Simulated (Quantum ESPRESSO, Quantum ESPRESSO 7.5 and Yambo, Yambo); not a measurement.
**BN (P6_3/mmc): G0W0 on several meshes in Yambo**

Wanted: mesh dependence of G0W0 for BN (P6_3/mmc).

Method: PBE and many-body steps on it, plane waves, in Quantum ESPRESSO 7.5 and Yambo 5.3.0.

### 1. The starting structure

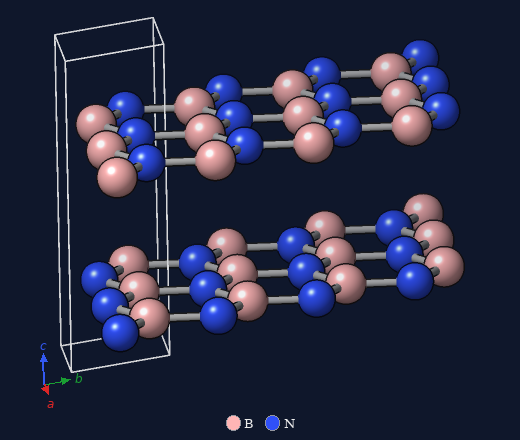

The cell as given, slightly off an axis (boron pink, nitrogen blue). 3×4×1 cells are drawn.

As a file:

```cif
data_structure
_symmetry_space_group_name_H-M 'P 1'
_symmetry_Int_Tables_number 1
_cell_length_a 2.5040
_cell_length_b 2.5040
_cell_length_c 6.6612
_cell_angle_alpha 90.000
_cell_angle_beta 90.000
_cell_angle_gamma 120.000
_cell_volume 36.17
loop_
_atom_site_label
_atom_site_type_symbol
_atom_site_fract_x
_atom_site_fract_y
_atom_site_fract_z
_atom_site_occupancy
B1 B 0.33333 0.66667 0.25000 1
B2 B 0.66667 0.33333 0.75000 1
N3 N 0.33333 0.66667 0.75000 1
N4 N 0.66667 0.33333 0.25000 1
```

The cell and positions come from the Crystallography Open Database and are kept as given unless a step says otherwise.

### 2. Empty states on the mesh, 3×3×1 mesh, 115 bands

This step: Quantum ESPRESSO 7.5; DFT, PBE, plane waves, norm-conserving pseudopotentials.

The sums over transitions need many empty states on a uniform mesh; this step solves for them.

The input, pw.in:

```
&control
  calculation = 'nscf'
  prefix = 'x'
  outdir = 'o'
  pseudo_dir = 'pseudo'
/
&system
  ibrav = 0
  nat = 4
  ntyp = 2
  ecutwfc = 72.0
  nbnd = 115
  force_symmorphic = .true.
/
&electrons
  conv_thr = 1e-9
  electron_maxstep = 80
  diago_full_acc = .true.
  diago_thr_init = 5e-6
/
ATOMIC_SPECIES
  B 10.81 B.upf
  N 14.007 N.upf
CELL_PARAMETERS angstrom
  2.5039900000 0.0000000000 0.0000000000
  -1.2519950000 2.1685189508 0.0000000000
  0.0000000000 0.0000000000 6.6612000000
ATOMIC_POSITIONS crystal
  B 0.3333333333 0.6666666667 0.2500000000
  B 0.6666666667 0.3333333333 0.7500000000
  N 0.3333333333 0.6666666667 0.7500000000
  N 0.6666666667 0.3333333333 0.2500000000
K_POINTS automatic
  3 3 1 0 0 0
```

On the command line:

```sh
$ OMP_NUM_THREADS=1 mpirun -n 4 pw.x -nk 4 -in pw.in > pw.out
```

Log:

```text
Program PWSCF v.7.5 starts

     This program is part of the open-source Quantum ESPRESSO suite
     for quantum simulation of materials; please cite
         "P. Giannozzi et al., J. Phys.:Condens. Matter 21 395502 (2009);
         "P. Giannozzi et al., J. Phys.:Condens. Matter 29 465901 (2017);
         "P. Giannozzi et al., J. Chem. Phys. 152 154105 (2020);
     in publications or presentations arising from this work. More details at

     Atomic positions and unit cell read from directory:
     o/x.save/

     Message from routine setup:
[...]
[... 3 further rows ...]
[...]
114.2414 114.5604 114.5813

          k = 0.3333 0.5774 0.0000 (  2508 PWs)   bands (ev):

[...]
81.9439  81.9439  83.1415  83.1415  84.0955  85.3900  86.1222  86.1222
     [... 3 further rows ...]
   108.4249 108.7538 108.7793 108.7793 110.9315 112.2040 112.2040 112.8138
   116.0489 116.0489 117.8822

     highest occupied, lowest unoccupied level (ev):     4.6218    9.5757

     XML data file, pseudopotentials, collected wavefunctions

=------------------------------------------------------------------------------=
   JOB DONE.
=------------------------------------------------------------------------------=
```

Elapsed: 2.9 s, on 4 MPI ranks of Arm Neoverse V1, shared host; peak memory 0.23 GiB; 11 s of CPU time.

This step gave:

```yaml
gap: 4.954 eV
k_of_the_valence_top: 0.3333, 0.3333, 0
k_of_the_conduction_bottom: 0.3333, 0.3333, 0
least_direct_gap: 4.954 eV
k_points_computed: 3
lowest_point_of_the_top_converged_band_above_the_valence_top: 109.2090 eV
```

On this mesh the gap is 4.954 eV.

The density comes from a self-consistent run that is not shown.

### 3. Conversion and set-up

This step: Yambo 5.3.0; conversion and set-up on PBE, plane waves, norm-conserving pseudopotentials.

The states are converted to the many-body program's format and the q mesh is built.

On the command line:

```sh
$ (cd o/x.save; p2y > p2y.log; mv SAVE ../..); yambo > setup.log
```

Log:

```text
 Yambo, version 5.3.0

 [02] CORE Variables Setup
 =========================

  [02.01] Unit cells
  ==================

  Cell kind             :  HCP
  Atoms in the cell     :  B  N
  number of B  atoms    :  2
  number of N  atoms    :  2

  List of atomic masses
  Mass of B     :  10.81000
  Mass of N     :  14.00700

  List of atomic coordinates    : [cc]
  B1       : -0.23659E-09   2.7319       3.1470      order 1
  B2       :  2.365928  1.365969  9.440883  order 2
  N1       : -0.23659E-09   2.7319       9.4409      order 3
[...]
0.000000  0.000000  0.000000  0.000000  0.000000  0.000000  0.000000  0.000000

 [03] Transferred momenta grid and indexing
 ==========================================

 IBZ Q-points                                      :  3
 BZ  Q-points                                      :   9

 K/Q-points units:
 rlu = crystal or reduced units; cc = cartesian coordinates; iku = interal k-units

 Q [1]          [rlu]:  0.000000  0.000000  0.000000
 Q [2]          [rlu]:  0.90491E-17  0.33333       0.0000
 Q [3]          [rlu]:  0.333333  0.333333  0.000000

  [03.01] X indexes
  =================

   [03.01.01] Sigma indexes
   ========================

 [06] Game Over & Game summary
```

### 4. 3×3×1

G0W0 replaces the xc potential by the self-energy, built once from these orbitals. Only a window of levels is corrected, while the sums run over the empty bands that the input names.

This step: G0W0 on PBE, plane waves, norm-conserving pseudopotentials.

The input, gw13.in:

```
HF_and_locXC
gw0
dyson
ppa
em1d
rim_cut
RandQpts= 1000000
RandGvec= 1 RL
EXXRLvcs= 72 Ry
VXCRLvcs= 288 Ry
Chimod= "HARTREE"
% BndsRnXp
 1 | 115 |
%
NGsBlkXp= 15.5 Ry
% LongDrXp
 1 | 1 | 1 |
%
% GbndRnge
 1 | 115 |
%
DysSolver= "n"
ExtendOut
PPAPntXp= 27.21138 eV
% QPkrange
 3 | 3 | 7 | 10 |
 1 | 1 | 7 | 10 |
%
```

On the command line:

```sh
$ OMP_NUM_THREADS=1 mpirun -n 4 yambo -F gw13.in -J gw13 -C gw13 > gw13.log
```

Log:

```text
 Yambo, version 5.3.0

 [02] CORE Variables Setup
 =========================

  [... cell, symmetries and grids as in the set-up ...]

  [02.05] Energies & Occupations
  ==============================

  [X] === General ===
  [X] Electronic Temperature                        :  0.000000  0.000000 [eV K]
  [X] Bosonic    Temperature                        :  0.000000  0.000000 [eV K]
  [X] Finite Temperature mode                       : no
  [X] El. density                                   :  0.44236E+24 [cm-3]
  [X] Fermi Level                                   :  4.621798 [eV]

  [X] === Gaps and Widths ===
  [X] Conduction Band Min                           :  4.953946 [eV]
  [X] Valence Band Max                              :  0.000000 [eV]
  [X] Filled Bands                                  :   8
  [X] Empty Bands                                   :    9  115
  [X] Direct Gap                                    :  4.953946 [eV]
  [X] Direct Gap localized at k                     :  3
  [X] Indirect Gap                                  :  4.953946 [eV]
  [X] Indirect Gap between kpts                     :  3  3
  [X] Last valence band width                       :  1.615517 [eV]
  [X] 1st conduction band width                     :  2.041832 [eV]

 [03] Transferred momenta grid and indexing
 ==========================================

 IBZ Q-points                                      :  3
 BZ  Q-points                                      :   9

 K/Q-points units:
 rlu = crystal or reduced units; cc = cartesian coordinates; iku = interal k-units

 Q [1]          [rlu]:  0.000000  0.000000  0.000000
 Q [2]          [rlu]:  0.90491E-17  0.33333       0.0000
 Q [3]          [rlu]:  0.333333  0.333333  0.000000

 [04] Coloumb potential Random Integration (RIM)
 ===============================================

  [04.01] RIM initialization
  ==========================

  * Diagonal components only detected *

  8 x (sBL volume)        :  0.903321 [a.u.]
  sBZ random points       :  1000000
  Points outside the sBZ  :   7981908
  RL volume               :  1.016236 [a.u.]
  Integrated volume       :  1.018540 [a.u.]

  [04.02] RIM integrals
  =====================

  Gamma point sphere radius             :  0.175347 [a.u.]
  Points outside the sphere             :   800056
  [Int_sBZ(q=0) 1/q^2]*(Vol_sBZ)^(-1/3) =:  7.718302
                                 should be <:  7.795600

  Summary of Coulomb integrals for non-metallic bands |Q|[au] RIM/Bare

  Q [1] 0.100000E-4 0.990084 * Q [2] 0.511089 1.053879
  Q [3] 0.885232 1.021893

 [05] Dipoles
 ============

  [05.01] Setup: observables and procedures
  =========================================

 [06] Dynamic Dielectric Matrix (PPA)
 ====================================

 [WR./gw13//ndb.pp]--------------------------------------------------------------
  Brillouin Zone Q/K grids (IBZ/BZ)                :   3   9   3   9
  RL vectors                                       :   3355 [WF]
  Coulomb cutoff potential                         : none
  Electronic Temperature                           :  0.000000 [K]
  Bosonic    Temperature                           :  0.000000 [K]
  PPA    diel. fun.  energies                      : Perdew, Burke & Ernzerhof(X)+Perdew, Burke & Ernzerhof(C)
  wavefunctions                                    : Perdew, Burke & Ernzerhof(X)+Perdew, Burke & Ernzerhof(C)
  Global Gauge                                     : length
  X matrix size                                    :  251
  X band range                                     :    1  115
  X e/h energy range                               : -1.000000 -1.000000 [eV]
  X Time ordering                                  : R
  X Hxc Kernel                                     : HARTREE
  X Drude frequency                                :  0.000000  0.000000
  X poles                                          :  100.0000 [o/o]
  RL vectors in the sum                            :   3355
  [r,Vnl] included                                 : yes
  Field direction                                  :  0.577350E-5  0.577350E-5  0.577350E-5
  BZ energy Double Grid                            : no
  BZ energy DbGd points                            : 0
  BZ Q point size factor                           : -1.000000
  X Optical Averaged directions                    : none

 [07] Local Exchange-Correlation + Non-Local Fock
 ================================================

 [VXC] Plane waves :  20149
 [EXS] Plane waves :  2483

 QP @ state[ 1 ] K range:  1  1
 QP @ state[ 1 ] b range:   7  10
 QP @ state[ 2 ] K range:  3  3
 QP @ state[ 2 ] b range:   7  10

 [xc] Functional : Perdew, Burke & Ernzerhof(X)+Perdew, Burke & Ernzerhof(C)
 [xc] LIBXC used to calculate xc functional
  PP Number of Atomic Species                      :  2
  NLCC RL compoments                               :  20149
  PP Number of Atomic Species                      :  2
  NLCC RL compoments                               :  20149

 [xc] E_xc :  -7.405003 [Ha]
      E_xc :  -14.81001 [Ry]

  Local XC kind (lXC) : Perdew, Burke & Ernzerhof(X)+Perdew, Burke & Ernzerhof(C)
  Non-Local XC kind (nlXC) : Hartree-Fock

  Corrections @ K [1] :  [eV]
 <7|nlXC|7> = -22.61014 -0.97121E-17 <7|lXC|7> = -18.45144  0.000000
 <8|nlXC|8> = -22.60950 -0.15739E-16 <8|lXC|8> = -18.45144  0.000000
 <9|nlXC|9> = -4.131240  0.20521E-17 <9|lXC|9> = -8.546204  0.000000
 <10|nlXC|10> = -7.161647 -0.50377E-17 <10|lXC|10> = -13.64881  0.18882E-15

  Corrections @ K [3] :  [eV]
 <7|nlXC|7> = -19.58408  0.22086E-17 <7|lXC|7> = -16.39496 -0.18882E-15
 <8|nlXC|8> = -19.58397 -0.89301E-17 <8|lXC|8> = -16.39496 -0.47204E-16
 <9|nlXC|9> = -5.700976  0.49039E-17 <9|lXC|9> = -11.35310 -0.28323E-15
 <10|nlXC|10> = -5.701772 -0.15521E-17 <10|lXC|10> = -11.35310  0.000000

  [07.01] Hartree-Fock occupations report
  =======================================

  [Hartree-Fock] === General ===
  [Hartree-Fock] Electronic Temperature             :  0.000000  0.000000 [eV K]
  [Hartree-Fock] Bosonic    Temperature             :  0.000000  0.000000 [eV K]
  [Hartree-Fock] Finite Temperature mode            : no
  [Hartree-Fock] El. density                        :  0.44236E+24 [cm-3]
  [Hartree-Fock] Fermi Level                        :  4.621798 [eV]

  [Hartree-Fock] === Gaps and Widths ===
  [Hartree-Fock] Conduction Band Min                :  6.995778 [eV]
  [Hartree-Fock] Valence Band Max                   : -1.615517 [eV]
  [Hartree-Fock] Filled Bands                       :   8
  [Hartree-Fock] Empty Bands                        :    9  115
  [Hartree-Fock] Direct Gap                         :  8.611295 [eV]
  [Hartree-Fock] Direct Gap localized at k          :  2
  [Hartree-Fock] Indirect Gap                       :  8.611295 [eV]
  [Hartree-Fock] Indirect Gap between kpts          :  2  2
  [Hartree-Fock] Last valence band width            :  3.771928 [eV]
  [Hartree-Fock] 1st conduction band width          :  3.610291 [eV]

 [08] Dyson equation: Newton solver
 ==================================

  [08.01] G0W0 (W PPA)
  ====================

  [  GW  ] Bands range     :    1  115
  [GW/PPA] G damping       :  0.100000 [eV]

  QP @ state[ 1 ] K range:  1  1
  QP @ state[ 1 ] b range:   7  10
  QP @ state[ 2 ] K range:  3  3
  QP @ state[ 2 ] b range:   7  10

   Sc/G bands                                       :    1  115
   Sc/G damping                                     :  0.100000 ev
   Sc bands terminator                              : no
   Sx RL components                                 :  2483

   QP @ state[ 1 ] K range                          :  1  1
   QP @ state[ 1 ] b range                          :   7  10
   QP @ state[ 2 ] K range                          :  3  3
   QP @ state[ 2 ] b range                          :   7  10
   GF energies kind                                 : Perdew, Burke & Ernzerhof(X)+Perdew, Burke & Ernzerhof(C)
   GF WF`s kind                                     : Perdew, Burke & Ernzerhof(X)+Perdew, Burke & Ernzerhof(C)
   Xs energies kind                                 : Perdew, Burke & Ernzerhof(X)+Perdew, Burke & Ernzerhof(C)
   Xs WF`s kind                                     : Perdew, Burke & Ernzerhof(X)+Perdew, Burke & Ernzerhof(C)

 [11] Game Over & Game summary
```

Hardware: 4 MPI ranks.

Numbers from this step:

```yaml
g0w0_gap_on_the_points_computed: 6.239 eV
starting_gap_on_the_mesh: 4.954 eV
k_of_the_valence_top: 0.3333, 0.3333, 0
k_of_the_conduction_bottom: 0, 0, 0
least_direct_g0w0_gap_on_the_computed_points: 6.480 eV
z_at_the_valence_top: 0.8070
z_at_the_conduction_bottom: 0.8524
```

The gap on the mesh goes from 4.95 eV to 6.24 eV, a correction of +1.29 eV.

### 5. Empty states on the mesh, 3×3×2 mesh, 115 bands

This step: Quantum ESPRESSO 7.5; DFT, PBE, plane waves, norm-conserving pseudopotentials.

pw.in: that of step 2 with these lines changed.

```diff
@@ -33,2 +33,2 @@
 K_POINTS automatic
-  3 3 1 0 0 0
+  3 3 2 0 0 0
```

On the command line:

```sh
$ OMP_NUM_THREADS=1 mpirun -n 4 pw.x -nk 4 -in pw.in > pw.out
```

Log:

```text
[banner, memory and clock lines left out]
Program PWSCF v.7.5 starts

     Atomic positions and unit cell read from directory:
     o/x.save/

     Message from routine setup:
     using ibrav=0 with symmetry is DISCOURAGED, use correct ibrav instead

     G-vector sticks info

     bravais-lattice index     =            0
     lattice parameter (alat)  =       4.7319  a.u.
     unit-cell volume          =     244.0871 (a.u.)^3
     number of atoms/cell      =            4
     number of atomic types    =            2
     number of electrons       =        16.00
[...]
k = 0.0000 0.0000-0.1880 (  2518 PWs)   bands (ev):

[...]
[... 3 further rows ...]
[...]
112.9286 112.9286 114.5680

          k = 0.0000 0.3849 0.0000 (  2521 PWs)   bands (ev):

[...]
82.2081  84.2430  85.1758  86.0117  86.3062  86.6504  87.2445  87.2448
     [... 3 further rows ...]
   108.9077 109.9536 110.4169 110.9338 112.2573 112.4284 112.6964 113.4608
   114.2414 114.5604 114.5813

          k = 0.0000 0.3849-0.1880 (  2508 PWs)   bands (ev):

     [... further k-points ...]

     highest occupied, lowest unoccupied level (ev):     4.6985    9.3681

     XML data file, pseudopotentials, collected wavefunctions
```

Wall time 4.8 s (4 MPI ranks); peak memory 0.26 GiB; 19 s of CPU time.

Numbers from this step:

```yaml
gap: 4.670 eV
k_of_the_valence_top: 0.3333, 0.3333, -0.5
k_of_the_conduction_bottom: 0.3333, 0.3333, -0.5
least_direct_gap: 4.670 eV
k_points_computed: 6
lowest_point_of_the_top_converged_band_above_the_valence_top: 107.8822 eV
```

On this mesh the gap is 4.670 eV.

### 6. Conversion and set-up

This step: Yambo 5.3.0; conversion and set-up on PBE, plane waves, norm-conserving pseudopotentials.

On the command line:

```sh
$ (cd o/x.save; p2y > p2y.log; mv SAVE ../..); yambo > setup.log
```

Log:

```text
 Yambo, version 5.3.0

 [02] CORE Variables Setup
 =========================

  [02.01] Unit cells
  ==================

  Cell kind             :  HCP
  Atoms in the cell     :  B  N
  number of B  atoms    :  2
  number of N  atoms    :  2

  List of atomic masses
  Mass of B     :  10.81000
  Mass of N     :  14.00700

  List of atomic coordinates    : [cc]
  B1       : -0.23659E-09   2.7319       3.1470      order 1
  B2       :  2.365928  1.365969  9.440883  order 2
  N1       : -0.23659E-09   2.7319       9.4409      order 3
[...]
IBZ Q-points                                      :   6
 BZ  Q-points                                      :  18

 K/Q-points units:
 rlu = crystal or reduced units; cc = cartesian coordinates; iku = interal k-units

 Q [1]          [rlu]:  0.000000  0.000000  0.000000
 Q [2]          [rlu]:  0.000000  0.000000 -0.500000
 Q [3]          [rlu]:  0.90491E-17  0.33333       0.0000
 Q [4]          [rlu]:  0.90491E-17  0.33333     -0.50000
 Q [5]          [rlu]:  0.333333  0.333333  0.000000
 Q [6]          [rlu]:  0.333333  0.333333 -0.500000

  [03.01] X indexes
  =================

   [03.01.01] Sigma indexes
   ========================

 [06] Game Over & Game summary
```

Hardware: 1 MPI rank.

(Continued in part 2 of 2.)

[Paths, hosts, dates, memory and timing lines, banners, echoed tables and standing remarks are left out of the program output.]

[Logs are printed without paths, hosts, clocks, repeated set-up lines and the standing remarks that a program may print on its own settings, such as how far it seeks lower states.]

[Runs of the session that timed out or met a known fault of the program may be left out.]

[Hosts, paths, dates, database ids (printed as entryN), source tags and the programs' standing remarks are cut or masked in the printed files.]
